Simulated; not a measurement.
# The crystal structure of CaPd

CaPd (space group Pm3̄m, No. 221), with a = 3.410 Å. This is the relaxed structure, by LDA.

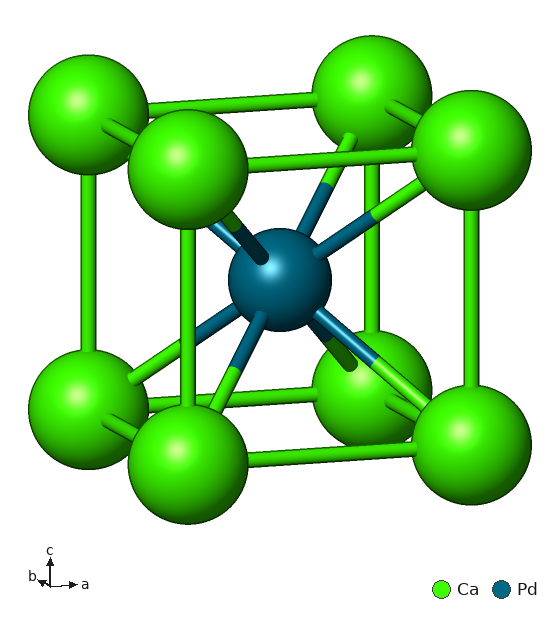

Each Ca has eight Pd and six Ca neighbours, eight at 2.95 Å and six at 3.41 Å. Around each Pd lie eight Ca, at the corners of a regular cube, 2.95 Å away.

The conventional cell holds 1 formula unit in 39.7 Å³, which makes a density of 6.13 g/cm³. The structure is taken as given: this run doesn't tell whether it is the form that the compound takes at room conditions.

Run time: 3.4 s on 1 thread of AMD EPYC 9R45 (Zen 5), shared host (cell relaxation, LDA, CaPd, 2 atoms, k-mesh 11×11×11, cutoff 420 eV).
